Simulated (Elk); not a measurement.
# Collinear magnetic orders of GdZn with Elk, part 2 of 2

A self-consistent run ends on one state, which hangs on the start. Several orders of GdZn are started in Elk and their energies compared.

Elk 11.2.3 (patched build); PBE with U = 6.00 eV on Gd f; all-electron APW+lo, Dirac cores, scalar-relativistic bands.

So far. Step 2 (Order 1, typed as ferro +): After 40 cycles the largest moment stands at 7.34 μB.

The database entry behind the starting cell differs from later determinations by our own check (about 0.4 % long), so it need not match the best structure at ambient conditions.

### Step 3. Order 2, typed as antiferro q=(0,0,1/2) +-

Reversing part of the moments tests the sign of the couplings between them.

This order needs a doubled cell of 4 atoms. Its mesh is chosen so that both cells sample the same points.

elk.in reads:

```
tasks
  0

xctype
  20

rgkmax
  7.0

nempty
  12

swidth
  0.001837

reducebf
  0.6

epsengy
  1e-05

maxscl
  100

lmaxi
  3

lmaxo
  10

lmaxapw
  10

spinpol
  .true.

sppath
  './'

avec
  6.83702911890 0.00000000000 0.00000000000
  0.00000000000 6.83702911890 0.00000000000
  0.00000000000 0.00000000000 13.67405823779

atoms
  2
  'Gd.in'
  2
  0.0000000000 0.0000000000 0.0000000000   0.000000 0.000000 -0.500000
  0.0000000000 0.0000000000 0.5000000000   0.000000 0.000000 0.500000
  'Zn.in'
  2
  0.5000000000 0.5000000000 0.2500000000   0.000000 0.000000 0.000000
  0.5000000000 0.5000000000 0.7500000000   0.000000 0.000000 0.000000

ngridk
  8 8 4

dft+u
  1 1
  1 3 0.220496 0.000000
```

Run with:

```console
$ OMP_NUM_THREADS=8 elk
```

Numbers of over 12 decimals in the logs are rounded to 6 here.

The log of the run:

```text
Warning(linengy): could not find 1 linearisation energies in s.c. loop 7
Warning(linengy): could not find 1 linearisation energies in s.c. loop 10
Warning(linengy): could not find 1 linearisation energies in s.c. loop 11

--- INFO.OUT ---
┌─────────────────────────┐
│ Elk code version 11.2.3 │
└─────────────────────────┘

All units are atomic (Hartree, Bohr, etc.)

┌─────────────────────────────────────────────────┐
│ Ground-state run starting from atomic densities │
└─────────────────────────────────────────────────┘

Lattice vectors :
   6.837029119       0.000000000       0.000000000
   0.000000000       6.837029119       0.000000000
   0.000000000       0.000000000       13.67405824

Species : 1 (Gd)
 parameters loaded from : Gd.in
 name : gadolinium
 nuclear charge    :   -64.00000000
 electronic charge :    64.00000000
 atomic mass :    286649.2145
 muffin-tin radius :    2.800000000
 number of radial points in muffin-tin :   1393
 inner part over the whole radius :   0.9992705866E-02
 number on inner part of muffin-tin    :    998
 approximate nuclear radius :   0.9600684756E-04
 number of mesh points to nuclear radius :    511
 atomic positions (lattice), magnetic fields (Cartesian) :
  1 :   0.00000000  0.00000000  0.00000000    0.00000000  0.00000000 -0.50000000
  2 :   0.00000000  0.00000000  0.50000000    0.00000000  0.00000000  0.50000000

Species : 2 (Zn)
 parameters loaded from : Zn.in
 name : zinc
 nuclear charge    :   -30.00000000
 electronic charge :    30.00000000
 atomic mass :    119233.3130
 muffin-tin radius :    2.400000000
 number of radial points in muffin-tin :    993
 inner part over the whole radius :   0.9843840322E-02
 number on inner part of muffin-tin    :    701
 approximate nuclear radius :   0.7484757725E-04
 number of mesh points to nuclear radius :    337
 atomic positions (lattice), magnetic fields (Cartesian) :
  1 :   0.50000000  0.50000000  0.25000000    0.00000000  0.00000000  0.00000000
  2 :   0.50000000  0.50000000 -0.25000000    0.00000000  0.00000000  0.00000000

Total number of atoms per unit cell :    4
Total muffin-tin volume :    299.7163167
 ratio of muffin-tin to unit cell volume :   0.4688977000

Spin treatment :
 spin-polarised
 global magnetic field (Cartesian) :    0.000000000       0.000000000       0.000000000
 collinear magnetisation in z-direction

Number of Bravais lattice symmetries :   16
Number of crystal symmetries         :   32
Crystal has inversion symmetry
Real symmetric eigensolver will be used

k-point grid :      8     8     4
k-point offset :    0.000000000       0.000000000       0.000000000
k-point set is reduced with full crystal symmetry group
Total number of k-points :       45

Muffin-tin radius times maximum |G+k| :    7.000000000
 using average radius
Maximum |G+k| for APW functions       :    2.692307692
Maximum (1/2)|G+k|²                   :    3.624260355
Maximum |G| for potential and density :    12.00000000
Constant for pseudocharge density :    8
 order of it for each species :   15  15
 order of it for pair densities of each species (exact exchange by exxq0 0: 19) :   11   8
Radial integration step length :    1

G-vector grid sizes :     27    27    54
Number of G-vectors :    18637

Maximum angular momentum used for
 APW functions            :   10
 outer part of muffin-tin :   10
 inner part of muffin-tin :    3

Number of empty states         :     48
Total number of valence states :    170
Total number of core states    :    116

Third-order local-orbitals added for an l without core states : T
Total number of local-orbitals :    112

Exchange-correlation functional :     20     0     0
 Perdew-Burke-Ernzerhof, Phys. Rev. Lett. 77, 3865 (1996)
 gradient requirement :    1
 generalised gradient approximation (GGA)

DFT+U calculation
 fully localised limit (FLL)
 see Phys. Rev. B 52, R5467 (1995)
 species : 1 (Gd), l = 3, U =   0.22049600, J =   0.00000000

Smearing type :    3
 Fermi-Dirac
Smearing width :   0.1837000000E-02
Effective electronic temperature (K) :    580.0787206

Mixing type :    3
 Broyden mixing, J. Phys. A: Math. Gen. 17, L317 (1984)

Kohn-Sham potential initialised from atomic data

┌──────────────────────────────┐
│ Self-consistent loop started │
└──────────────────────────────┘

┌─────────────────┐
│ Loop number : 1 │
└─────────────────┘

Energies :
 Fermi                       :     0.122319
 sum of occupied eigenvalues :     -15968.569299960
 electron kinetic            :      28278.843656073
 core electron kinetic       :      27409.662130616
 Coulomb                     :     -53787.647600741
 Coulomb potential           :     -43331.316193053
 nuclear-nuclear             :     -2523.6944342940
 electron-nuclear            :     -59250.738747671
 Hartree                     :      7986.7855812239
 Madelung                    :     -32121.989504215
 xc potential                :     -915.06772387783
 xc effective B-field        :     -1.057074
 external B-field            :      0.000000
 exchange                    :     -635.08737427712
 correlation                 :     -10.216394087136
 DFT+U                       :      1.544181
 electron entropic           :    -0.60184337485290E-02
 total energy                :     -26152.569550523
 (external B-field energy excluded from total)

Density of states at Fermi energy :    499.8194258
 (states/Hartree/unit cell)

Estimated indirect band gap :   0.6459300243E-04
 from k-point 13 to k-point 45
Estimated direct band gap   :   0.7714167521E-03
 at k-point 40

Charges :
 core                        :    116.0000000
 valence                     :    72.00000000
 interstitial                :    5.733519239
 muffin-tins (core leakage)
  species : 1 (Gd)
   atom 1                    :    62.48880517     (  0.9827353303E-05)
   atom 2                    :    62.48880517     (  0.9827353303E-05)
  species : 2 (Zn)
   atom 1                    :    28.64443521     (  0.8487398373E-04)
   atom 2                    :    28.64443521     (  0.8487398373E-04)
 total in muffin-tins        :    182.2664808
 total calculated charge     :    187.9998093
 total charge                :    188.0000000
 error                       :   0.1907372518E-03

Moments :
 interstitial                :   0.6703513586E-16
 muffin-tins
  species : 1 (Gd)
   atom 1                    :    6.268893852
   atom 2                    :   -6.268893852
  species : 2 (Zn)
   atom 1                    :   0.4293906682E-23
   atom 2                    :   0.4293906682E-23
 total in muffin-tins        :   0.8587813365E-23
 total moment                :   0.6703514445E-16

[... earlier loops left out ...]

┌──────────────────┐
│ Loop number : 40 │
└──────────────────┘

Energies :
 Fermi                       :     0.237175
 sum of occupied eigenvalues :     -15956.935709781
 electron kinetic            :      28259.155296326
 core electron kinetic       :      27410.706371857
 Coulomb                     :     -53769.970075968
 Coulomb potential           :     -43375.244616305
 nuclear-nuclear             :     -2523.6944342940
 electron-nuclear            :     -59171.452600340
 Hartree                     :      7925.1769586654
 Madelung                    :     -32082.347767816
 xc potential                :     -839.44205628875
 xc effective B-field        :     -1.404333
 external B-field            :      0.000000
 exchange                    :     -633.87330414318
 correlation                 :     -10.184106855614
 DFT+U                       :      1.529405
 electron entropic           :    -0.13124152766114E-02
 total energy                :     -26153.344097594
 (external B-field energy excluded from total)

Density of states at Fermi energy :    120.6026894
 (states/Hartree/unit cell)

Estimated indirect band gap :   0.3889852878E-03
 from k-point 38 to k-point 21
Estimated direct band gap   :   0.5008388017E-02
 at k-point 38

Charges :
 core                        :    116.0000000
 valence                     :    72.00000000
 interstitial                :    6.214782965
 muffin-tins (core leakage)
  species : 1 (Gd)
   atom 1                    :    61.99166450     (  0.9653687293E-05)
   atom 2                    :    61.99166450     (  0.9653687293E-05)
  species : 2 (Zn)
   atom 1                    :    28.90094401     (  0.8008871468E-04)
   atom 2                    :    28.90094401     (  0.8008871468E-04)
 total in muffin-tins        :    181.7852170
 total calculated charge     :    187.9998205
 total charge                :    188.0000000
 error                       :   0.1794963072E-03

Moments :
 interstitial                :   0.2266158611E-15
 muffin-tins
  species : 1 (Gd)
   atom 1                    :   -7.292568028
   atom 2                    :    7.292568028
  species : 2 (Zn)
   atom 1                    :  -0.8762737575E-22
   atom 2                    :  -0.8762737575E-22
 total in muffin-tins        :  -0.1776357015E-14
 total moment                :  -0.1549741154E-14

┌──────────────────────────────┐
│ Self-consistent loop stopped │
└──────────────────────────────┘

Wrote STATE.OUT
```

Wall time 41 min (8 threads of Intel Xeon at 2.70GHz, shared host); peak memory 1.7 GiB.

Spin moment in the muffin-tin sphere by atom:

```csv
atom,spin moment in the muffin-tin sphere (μB)
Gd1,-7.29
Gd2,7.29
Zn3,0.00
Zn4,0.00
```

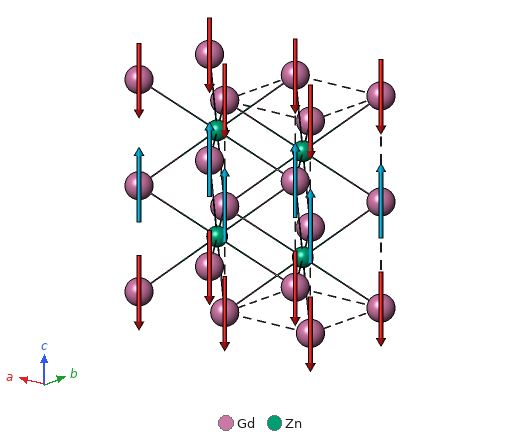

Spin moment in the muffin-tin sphere as arrows, the longest 7.29 μB. Up and down stand for the sign. Arrows give size and sign along the axis of quantisation, drawn up and down the page. The two directions have two colours. 2×1×1 cells are drawn. Some periodic images of atoms are drawn too.

Read from the output:

| Quantity | Value |
| --- | --- |
| density of states at the Fermi level | 4.432 states/eV/cell |
| moment between the spheres | 0 μB |
| magnetization | 0 μB |
| final state | antiferromagnetic |

The seeded moments ended reversed as a whole, which leaves the pattern as it was.

It lies 33.2 meV a seeded atom over the first start, and its largest moment is 7.29 μB against 7.34 μB.

### Step 4. Order 3, typed as no spin polarisation

A run without seeds gives the energy of the state without moments.

elk.in reads:

```
tasks
  0

xctype
  20

rgkmax
  7.0

nempty
  12

swidth
  0.001837

epsengy
  1e-05

maxscl
  100

lmaxi
  3

lmaxo
  10

lmaxapw
  10

sppath
  './'

avec
  6.83702911890 0.00000000000 0.00000000000
  0.00000000000 6.83702911890 0.00000000000
  0.00000000000 0.00000000000 6.83702911890

atoms
  2
  'Gd.in'
  1
  0.0000000000 0.0000000000 0.0000000000   0.000000 0.000000 0.000000
  'Zn.in'
  1
  0.5000000000 0.5000000000 0.5000000000   0.000000 0.000000 0.000000

ngridk
  8 8 8

dft+u
  1 1
  1 3 0.220496 0.000000
```

Run with:

```console
$ OMP_NUM_THREADS=8 elk
```

The log of the run:

```text
┌─────────────────────────┐
│ Elk code version 11.2.3 │
└─────────────────────────┘

All units are atomic (Hartree, Bohr, etc.)

┌─────────────────────────────────────────────────┐
│ Ground-state run starting from atomic densities │
└─────────────────────────────────────────────────┘

Lattice vectors :
   6.837029119       0.000000000       0.000000000
   0.000000000       6.837029119       0.000000000
   0.000000000       0.000000000       6.837029119

Species : 1 (Gd)
 muffin-tin radius :    2.800000000
[...]
Charges :
 core                        :    58.00000000
 valence                     :    36.00000000
 interstitial                :    2.835054109
 muffin-tins (core leakage)
  species : 1 (Gd)
   atom 1                    :    62.25982262     (  0.1195498863E-04)
  species : 2 (Zn)
   atom 1                    :    28.90512327     (  0.8014720259E-04)
 total in muffin-tins        :    91.16494589
 total calculated charge     :    93.99990983
 total charge                :    94.00000000
 error                       :   0.9017086870E-04

┌──────────────────────────────┐
│ Self-consistent loop stopped │
└──────────────────────────────┘

Wrote STATE.OUT

[key lines of the parts left out:]
total energy                :     -13076.360868892
```

It took 1.7 min on 8 threads; peak memory 0.66 GiB.

Read from the output:

```
density of states at the Fermi level : 1.628 states/eV/cell
final state                          : non-magnetic (no spin polarisation)
```

It lies 8501 meV a seeded atom over the first start.

### Step 5. The states side by side

These are free energies at a smearing of 0.05 eV, so its entropy term is in the differences. They are divided by the number of seeded atoms, so that cells of unlike size compare. Wavevectors q in the names are fractions of the reciprocal vectors of the first run's cell.

Orders:

```
                   start        final state  typed order kept  energy over the lowest (meV a seeded atom)  largest sphere moment (μB)  net moment (μB a primitive cell)  DOS at the Fermi level (states/eV a primitive cell)  mesh matched  CPU time (s)
                 ferro +      ferromagnetic               yes                                           0                       7.342                              7.74                                                1.749           yes          2936
antiferro q=(0,0,1/2) +-  antiferromagnetic               yes                                       33.21                       7.293                                 0                                                2.216           yes         17846
    no spin polarisation       non-magnetic                 -                                        8501                           0                                 0                                                1.628           yes         617.2
```

### Step 6. Summary of results

* lowest state found: ferromagnetic (typed ferro +)
* largest site moment: 7.34 μB
* next state: antiferromagnetic, 33.2 meV a seeded atom higher
* run without spin seeds, over the lowest: 8501 meV a seeded atom

In words: The lowest state found is ferromagnetic, reached from the start ferro +, with moments up to 7.34 μB. The next state costs 33 meV a seeded atom. Under a U a spinless open shell is left with part-filled orbitals, which the U penalises, so its energy is no clean measure of what the moments gain. Only 3 starts are shown; other collinear patterns, canted and longer-period orders are not. The f shell is half filled, so the spin-only picture is fair. A linearisation energy was not found in some loops, which can move the energies.

[Logs and program files are shortened in this print: banners, set-up blocks, solver, clock and traceback lines can be left out without a mark of their own.]

[Logs are printed without paths, hosts, clocks, repeated set-up lines and the standing remarks that a program may print on its own settings, such as how far it seeks lower states.]

[Hosts, paths, dates, database ids (printed as entryN), source tags and the programs' standing remarks are cut or masked in the printed files.]

[Where a cell is said to come from a database of computed structures, the database is the Materials Project.]
